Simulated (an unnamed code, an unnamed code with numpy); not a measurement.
## Al2O3: Seebeck coefficient, 900 K against p-type doping, fitted and tested on a withheld row

System: Al2O3, 4 Al and 6 O in the cell, space group Cmc2_1. Cell as run: a = 5.586, b = 5.586, c = 4.941 Å, angles 90.0, 90.0, 59.3°, 10 atoms. From the study “Band extrema and thermoelectric coefficients of Al2O3”.

Method: DFT PBEsol, scalar-relativistic, plane waves, PAW; PAW set soft_1 (unnamed code). Settings shared by all rows: cutoff 600 eV. Semilocal functionals usually give gaps that are too small, and light masses that are too light along with them.

Boltzmann transport in rigid bands with a constant relaxation time, without phonon drag. Mean of the diagonal.

The table, with one value held back:

```tsv
p-type doping (cm⁻³)	Seebeck coefficient, 900 K (μV/K)
1.000e17	1069.2
1.000e18	?
3.000e18	776.1
1.000e19	672.3
3.000e19	577.6
1.000e20	473.8
3.000e20	378.9
1.000e21	274.4
```

**Question.** Fit the rows given and predict the Seebeck coefficient, 900 K at p-type doping = 1.000e18 cm⁻³.

**Law.** For a non-degenerate semiconductor the Seebeck coefficient moves by (k/e) ln 10 = 198 μV/K for each decade of carriers, a straight line in log10 n. Only rows with |S| over 200 μV/K (a picked bound, near the onset of degeneracy) and past any maximum of |S| are used. In symbols, S = c0 + c1 log10 n, with Seebeck coefficient, 900 K in μV/K.

**Fit.** Least squares on 7 rows: the means are 19.3473 for log10 n and 603.186 for the value; the sums about the means are Sxx = 10.8383 and Sxy = -2152.89. So c1 = Sxy/Sxx = -198.637 and c0 = 603.186 − c1 × 19.3473 = 4446.27.

```tsv
p-type doping (cm⁻³)	log10 n	computed	fit	computed − fit
1.000e17	17	1069.2	1069.44	-0.24
3.000e18	18.477	776.1	776.05	0.05
1.000e19	19	672.3	672.17	0.13
3.000e19	19.477	577.6	577.42	0.18
1.000e20	20	473.8	473.53	0.27
3.000e20	20.477	378.9	378.78	0.12
1.000e21	21	274.4	274.89	-0.49
```

The slope is -199 μV/K a decade, 100 % of the non-degenerate 198.

**Prediction.** At p-type doping = 1.000e18 cm⁻³, log10 n = 18, so the law predicts 870.80 μV/K. The computed value is 870.8 μV/K, within one unit of its last digit of the prediction. The row lies between fitted rows, so this is an interpolation. The miss is of the size of the rounding of the printed values.

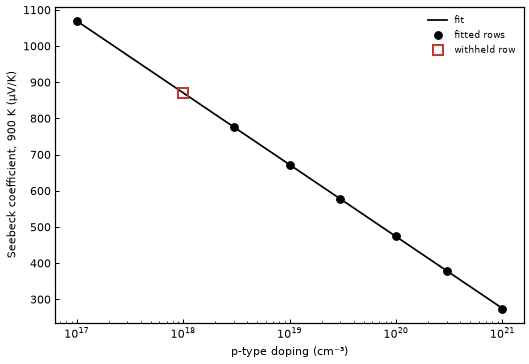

The rows, the fitted law and the withheld row.

Measured cost of this study's runs, whether or not they are used above (unnamed code, PBEsol, Al2O3, 10 atoms, k-mesh 4×4×4, cutoff 600 eV), all on 8 threads of Arm Neoverse V2, shared host:

| run | dense mesh | runs | wall time |
| --- | --- | --- | --- |
| SCF | – | 1 | 1.6 s |
| cell relaxation | – | 2 | 6.1 to 12 s each |
| SCF, dense-mesh levels and bands, from a saved state | 8×8×8 | 1 | 14 s |
| SCF and states at listed k-points, from a saved state | – | 3 | 3.3 to 16 s each |

Each time is that of one step. Some steps read the files of earlier runs, which need not all be listed here.

[Launcher and loader lines and one remark on files are left out of these logs.]

[Logs are printed without paths, hosts, clocks, repeated set-up lines and the standing remarks that a program may print on its own settings, such as how far it seeks lower states.]

[Hosts, paths, dates, database ids (printed as entryN), source tags and the programs' standing remarks are cut or masked in the printed files.]
